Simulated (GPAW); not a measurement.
## Cost against accuracy in the optics of SiO2 (Quartz)

Settings are changed, step by step, from a base run on SiO2 (Quartz).

Main program and level: GPAW 26.7.0; DFT, PBE, plane-wave PAW (GPAW data sets), scalar-relativistic, RPA, optical limit.

**1. Starting point**

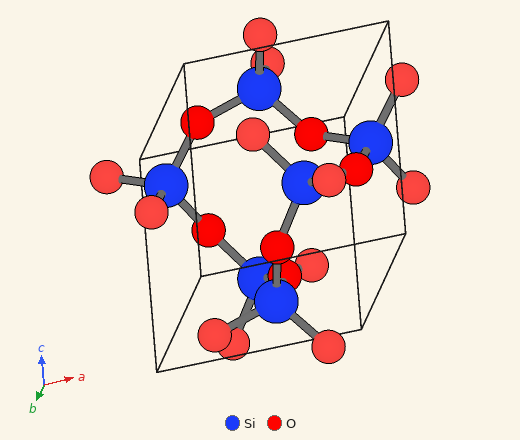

The starting structure, seen from a free direction (silicon blue, oxygen red). Some periodic images of atoms are drawn too.

As a file:

```cif
data_structure
_symmetry_space_group_name_H-M 'P 1'
_symmetry_Int_Tables_number 1
_cell_length_a 4.9158
_cell_length_b 4.9158
_cell_length_c 5.4091
_cell_angle_alpha 90.000
_cell_angle_beta 90.000
_cell_angle_gamma 120.000
_cell_volume 113.20
loop_
_atom_site_label
_atom_site_type_symbol
_atom_site_fract_x
_atom_site_fract_y
_atom_site_fract_z
_atom_site_occupancy
Si1 Si 0.46970 0.46970 0.00000 1
Si2 Si 0.00000 0.53030 0.66667 1
Si3 Si 0.53030 0.00000 0.33333 1
O4 O 0.85380 0.26800 0.45233 1
O5 O 0.73200 0.58580 0.78567 1
O6 O 0.41420 0.14620 0.11900 1
O7 O 0.26800 0.85380 0.54767 1
O8 O 0.58580 0.73200 0.21433 1
O9 O 0.14620 0.41420 0.88100 1
```

**2. Ground state**

The self-consistent density comes first; it also tells whether there is a gap, which decides the occupations and the need for a Drude term.

This step: DFT, PBE, plane-wave PAW (GPAW data sets), scalar-relativistic, ground state (GPAW 26.7.0).

The input, gs.py:

```python
from ase import Atoms
from ase.dft.bandgap import bandgap
from gpaw import GPAW, PW, FermiDirac

atoms = Atoms(['Si', 'Si', 'Si', 'O', 'O', 'O', 'O', 'O', 'O'],
              cell=[[4.915800000000, 0.000000000000, 0.000000000000],
                    [-2.457900000000, 4.257207679900, 0.000000000000],
                    [0.000000000000, 0.000000000000, 5.409100000000]],
              scaled_positions=[[0.469700000000, 0.469700000000, 0.000000000000],
                                [0.000000000000, 0.530300000000, 0.666666666700],
                                [0.530300000000, 0.000000000000, 0.333333333300],
                                [0.853800000000, 0.268000000000, 0.452333333300],
                                [0.732000000000, 0.585800000000, 0.785666666700],
                                [0.414200000000, 0.146200000000, 0.119000000000],
                                [0.268000000000, 0.853800000000, 0.547666666700],
                                [0.585800000000, 0.732000000000, 0.214333333300],
                                [0.146200000000, 0.414200000000, 0.881000000000]],
              pbc=[True, True, True])
atoms.calc = GPAW(mode=PW(550), xc='PBE', kpts={'size': (6, 6, 5), 'gamma': True},
                  occupations=FermiDirac(0.05), maxiter=150, txt='gs.txt')
print('energy (eV)', atoms.get_potential_energy())
print('Fermi level (eV)', atoms.calc.get_fermi_level())
print('valence electrons', atoms.calc.get_number_of_electrons())
print('gap (eV)', bandgap(atoms.calc, output=None)[0])
print('direct gap (eV)', bandgap(atoms.calc, direct=True, output=None)[0])
atoms.calc.write('gs.gpw')
```

The run is started by

```sh
OMP_NUM_THREADS=1 python gs.py
```

Numbers of over 12 decimals in the logs are rounded to 6 here.

The program printed:

```text
__  _  _
 | _ |_)|_||  |
 |__||  | ||/\| - 26.7.0

Versions:
  Python: 3.12.14
  ASE:    3.29.0
  Numpy:  2.5.5
  Scipy:  1.18.1
  Libxc:  7.0.0

Input parameters:
  mode=PW(ecut=550.0),
  kpts=MonkhorstPack(size=(6, 6, 5), gamma=True),
  maxiter=150,
  occupations=Occupations(name='fermi-dirac', width=0.05, fixmagmom=False),
  xc=XC(name='PBE')

Diagonalizing LCAO Hamiltonian
Converting LCAO to pw mode

[...]
|         31 |        13.644 |     0.000 |
|         32 |        14.525 |     0.000 |

Gap: 6.017 eV
Transition (v -> c):
  (s=0, k=36, n=23, [0.33, 0.33, 0.00]) -> (s=0, k=0, n=24, [0.00, 0.00, 0.00])
Direct/indirect transitions are different
Direct gap: 6.335 eV
Transition at: (s=0, k=0, n=23, [0.00, 0.00, 0.00])

--- standard output ---
energy (eV) -70.347769
Fermi level (eV) 2.684030
valence electrons 48.0
gap (eV) 6.017440
direct gap (eV) 6.334988
[key lines of the parts left out:]
Converged in 9 steps
Free energy:     -70.347769
dipole moment: (-5.236224, -9.069405, -11.523556)  # |e|*Ang
```

Wall time 1.8 min (1 thread of Arm Neoverse V1, shared host); peak memory 0.31 GiB.

Numbers from this step:

* energy: -70.3478 eV
* Fermi energy: 2.684 eV
* gap on the k-mesh: 6.017 eV
* direct gap on the mesh: 6.335 eV
* electrons: 48

There is a gap, 6.02 eV on this mesh (points off the mesh can give less), so no carriers' term is needed.

**3. Bands for the response**

The response needs many more empty bands than the density does.

This step: DFT, PBE, plane-wave PAW (GPAW data sets), scalar-relativistic, bands at fixed density (GPAW 26.7.0).

The input, nscf.py:

```python
from ase.dft.bandgap import bandgap
from gpaw import GPAW, FermiDirac

calc = GPAW('gs.gpw').fixed_density(kpts={'size': (6, 6, 5), 'gamma': True}, nbands=72, convergence={'bands': 66},
                                    occupations=FermiDirac(0.001), txt='nscf.txt')
print('gap (eV)', bandgap(calc, output=None)[0])
print('direct gap (eV)', bandgap(calc, direct=True, output=None)[0])
print('top band over the Fermi level (eV)', min(calc.get_eigenvalues(kpt=k)[65] for k in range(len(calc.get_ibz_k_points()))) - calc.get_fermi_level())
calc.write('full.gpw', mode='all')
```

The run is started by

```sh
OMP_NUM_THREADS=1 python nscf.py
```

The program printed:

```text
Diagonalizing LCAO Hamiltonian
Converting LCAO to pw mode
convergence criteria:
- Maximum integral of absolute [eigenst]ate change: 4e-08 eV^2 / valence electron
maximum number of iterations: 150

SCF iterations
|iter     |      energy | eigst |  dens |
|iter:   1||             | +3.31 |       |
|iter:   2||             | +2.13 |       |
|iter:   3||             | +1.09 |       |
[...]
|iter:  18||             | -6.66 |       |
|iter:  19||             | -7.07 |       |
|iter:  20||             | -7.41c|       |
SCF steps: 20
  __  _  _
 | _ |_)|_||  |
 |__||  | ||/\| - 26.7.0

Versions:
  Python: 3.12.14
  ASE:    3.29.0
  Numpy:  2.5.5
  Scipy:  1.18.1
  Libxc:  7.0.0

Input parameters:
  mode=PW(ecut=550.0),
  convergence={'bands': 66},
  gpts=array([27, 27, 30]),
  kpts=MonkhorstPack(size=(6, 6, 5), gamma=True),
  maxiter=150,
  nbands=72,
  occupations=Occupations(name='fermi-dirac', width=0.001, fixmagmom=False),
  parallel={},
  xc=XC(name='PBE')

--- standard output ---
gap (eV) 6.017440
direct gap (eV) 6.334988
top band over the Fermi level (eV) 26.298507
```

The job ended after 8.4 min (1 thread; peak memory 0.46 GiB).

**4. Dielectric function, RPA**

Transitions between filled and empty bands, summed over the zone, give the optical response, so mesh, band count and broadening shape it.

The induced potential is part of this response.

This step: DFT, PBE, plane-wave PAW (GPAW data sets), scalar-relativistic, RPA, optical limit (GPAW 26.7.0).

The input, df.py:

```python
from gpaw.response.df import DielectricFunction

df = DielectricFunction('full.gpw', frequencies={'type': 'nonlinear', 'domega0': 0.03, 'omega2': 8},
                        ecut=50,
                        eta=0.12,
                        nbands=66,
                        txt='df.txt')
for direction in ['x', 'z']:
    df.get_dielectric_function(xc='RPA', direction=direction, filename=f'df_{direction}.csv')
```

The run is started by

```sh
OMP_NUM_THREADS=1 python df.py
```

The program printed:

```text
Using integrator: PointIntegrator
NonLinearFrequencyDescriptor(from 0.000 to 48.709 eV, 462 points)
Nonperiodic BCs:  [False False False]
Using integrator: PointIntegrator
NonLinearFrequencyDescriptor(from 0.000 to 48.709 eV, 462 points)
Nonperiodic BCs:  [False False False]

Calculating chi0 body with:
    Ground state adapter containing:
    Number of spins: 1
    Number of kpoints: 180
    Number of irreducible kpoints: 55
    Number of completely occupied states: 24
    Number of partially occupied states: 24

    Linear response parametrization:
    q_c: [0.0, 0.0, 0.0]
[...]
Calculating chi0 optical extensions with:
    Ground state adapter containing:
    Number of spins: 1
    Number of kpoints: 180
    Number of irreducible kpoints: 55
    Number of completely occupied states: 24
    Number of partially occupied states: 24

    Linear response parametrization:
    Number of frequency points: 462
    Planewave cutoff: 50.0
    Number of bands: 66
    Number of planewaves: 85
    Broadening (eta): 0.12
Integrating chi0 head and wings.

Symmetries of q_c:
    Direct symmetries (Uq -> q): 2
    Indirect symmetries (TUq -> q): 2
In total 4 allowed symmetries.

55 groups of equivalent kpoints. 69.444444% reduction.

Integral kind: spectral function wings
```

It took 57 s on 1 thread; peak memory 0.39 GiB.

This step gave:

* electronic dielectric constant ε∞, mean over x, y and z (by symmetry where fewer were run): 2.319

The Im ε has structure finer than the step of the table below, so its rows give means over 1 eV, whole bins alone (the curve runs from 0 to 14.0 eV). Peaks (eV: height): E ∥ x 10.4: 3.02; E ∥ z 9.7: 3.08.

Sum at mesh points, not converged in k; values under the direct gap are tails of Lorentzian lines. Im ε against photon energy; means over each step:

```
photon energy (eV)    E ∥ x    E ∥ z
                 1  0.00198  0.00206
                 2  0.00416  0.00435
                 3  0.00685  0.00716
                 4   0.0105   0.0110
                 5   0.0163   0.0172
                 6   0.0283   0.0293
                 7   0.0908   0.0908
                 8    0.556    0.578
                 9     1.29     1.60
                10     2.58     2.72
                11     2.38     2.11
                12     1.85     1.92
                13     1.88     1.90
```

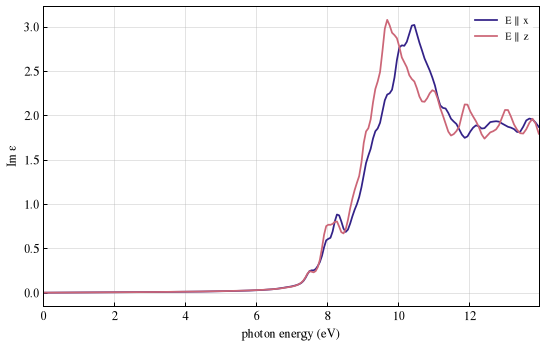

Im ε against photon energy.

**5. ALDA kernel with scissors of 2 eV**

ALDA on top of RPA lets exchange and correlation respond too.

This step: DFT, PBE, plane-wave PAW (GPAW data sets), scalar-relativistic, linear-response TDDFT with the ALDA kernel, optical limit (GPAW 26.7.0).

df.py, as its differences from that of step 4:

```diff
@@ -6,4 +6,5 @@
                         nbands=66,
+                        eshift=2,
                         txt='df.txt')
 for direction in ['x', 'z']:
-    df.get_dielectric_function(xc='RPA', direction=direction, filename=f'df_{direction}.csv')
+    df.get_dielectric_function(xc='ALDA', direction=direction, filename=f'df_{direction}.csv')
```

The run is started by

```sh
OMP_NUM_THREADS=1 python df.py
```

The program printed:

```text
Using integrator: PointIntegrator
NonLinearFrequencyDescriptor(from 0.000 to 48.709 eV, 462 points)
Nonperiodic BCs:  [False False False]
Using integrator: PointIntegrator
NonLinearFrequencyDescriptor(from 0.000 to 48.709 eV, 462 points)
Nonperiodic BCs:  [False False False]

Calculating chi0 body with:
    Ground state adapter containing:
    Number of spins: 1
    Number of kpoints: 180
    Number of irreducible kpoints: 55
    Number of completely occupied states: 24
    Number of partially occupied states: 24

    Linear response parametrization:
    q_c: [0.0, 0.0, 0.0]
[...]
Calculating chi0 optical extensions with:
    Ground state adapter containing:
    Number of spins: 1
    Number of kpoints: 180
    Number of irreducible kpoints: 55
    Number of completely occupied states: 24
    Number of partially occupied states: 24

    Linear response parametrization:
    Number of frequency points: 462
    Planewave cutoff: 50.0
    Number of bands: 66
    Number of planewaves: 85
    Broadening (eta): 0.12
Integrating chi0 head and wings.

Symmetries of q_c:
    Direct symmetries (Uq -> q): 2
    Indirect symmetries (TUq -> q): 2
In total 4 allowed symmetries.

55 groups of equivalent kpoints. 69.444444% reduction.

Integral kind: spectral function wings
```

The job ended after 72 s (1 thread; peak memory 0.75 GiB).

This step gave:

```
electronic dielectric constant ε∞, mean over x, y and z (by symmetry where fewer were run) : 2.198
```

The Im ε, E ∥ x has structure finer than the step of the table below, so its rows give means over 1 eV, whole bins alone (the curve runs from 0 to 14.0 eV). Peaks (eV: height): base run 10.4: 3.02; ALDA kernel with scissors of 2 eV 12.4: 3.13.

The runs together, line E ∥ x. Im ε, E ∥ x against photon energy; means over each step:

```
photon energy (eV)  base run  ALDA kernel with scissors of 2 eV
                 1   0.00198                            0.00128
                 2   0.00416                            0.00265
                 3   0.00685                            0.00421
                 4    0.0105                            0.00613
                 5    0.0163                            0.00866
                 6    0.0283                             0.0123
                 7    0.0908                             0.0182
                 8     0.556                             0.0306
                 9      1.29                             0.0952
                10      2.58                              0.577
                11      2.38                               1.36
                12      1.85                               2.71
                13      1.88                               2.41
```

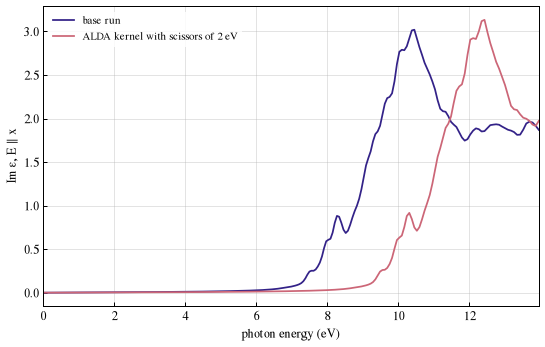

Im ε, E ∥ x, plotted against photon energy.

ε∞ goes from 2.32 to 2.20, at about the same cost with the bands' step included (this step alone took 72 s, against 57 s). Kernel and scissors change together here, so their effects are mixed.

**6. Results**

```
electronic dielectric constant ε∞, mean over x, y and z (by symmetry where fewer were run) (RPA) : 2.32
```

**Reading.** ε∞ moves in “ALDA kernel with scissors of 2 eV” (-5 %). On the mesh the gap is 6.02 eV and the least direct gap 6.33 eV, so on this mesh the band edges lie at different points. In the base spectrum excitons and phonon-assisted transitions are missing; PBE gaps are as a rule too small, which pulls the onset down and ε∞ up. In this version of GPAW the matrix elements of the optical limit are incomplete, which can lower ε − 1 by up to a tenth where first-row anions or d states rule, and shift it by more in d metals. In the base run the sum runs over mesh points 0.25 Å⁻¹ apart with no interpolation, so peaks are partly noise of the mesh and static values carry its error.

[Machine, clock and banner lines and Python warnings are left out of the logs.]

[Logs are printed without paths, hosts, clocks, repeated set-up lines and the standing remarks that a program may print on its own settings, such as how far it seeks lower states.]

[Hosts, paths, dates, database ids (printed as entryN), source tags and the programs' standing remarks are cut or masked in the printed files.]
